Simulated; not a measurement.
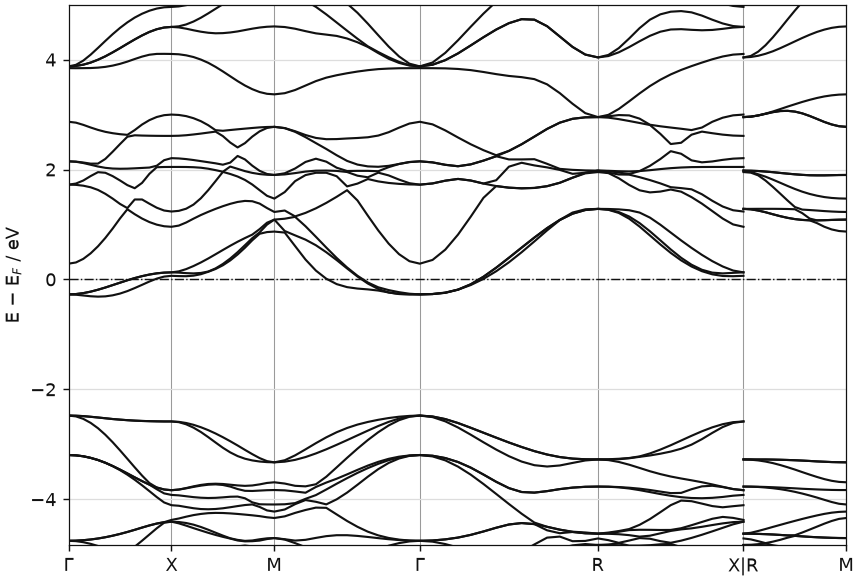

Band structure. Energies are counted from the Fermi level.

Q: Which Bravais lattice do the labels of the path belong to?

A: A simple cubic lattice: the path Γ–X–M–Γ–R–X|R–M runs through the special points of its Brillouin zone.

The material is NaZr3N4, space group P-43m, 8 atoms in the cell; a = 5.01 Å, b = 5.01 Å, c = 5.01 Å, α = 90.00°, β = 90.00°, γ = 90.00°.

Level of theory: DFT PBE, scalar-relativistic, plane waves, PAW, no spin polarisation, 8×8×8 k mesh, 420 eV cutoff.

Q: Does this material conduct, going by its bands?

A: A metal: 3 bands cross the Fermi level along this path.

Q: Which levels at R lie nearest to the Fermi level?

A: At R the nearest levels lie 3.27 eV below and 1.28 eV above the Fermi level.

The structure is an invented one, so it need not be a known or stable phase. The electron count is odd and the run has no spin polarisation, so a magnetic state may lie lower.

The PBE single point behind this (8 atoms in its input) took 2.4 min (wall time) on one thread of Arm Neoverse V2, with a peak memory of 0.58 GiB. The host was shared, so the time is rough. The program was a development build.
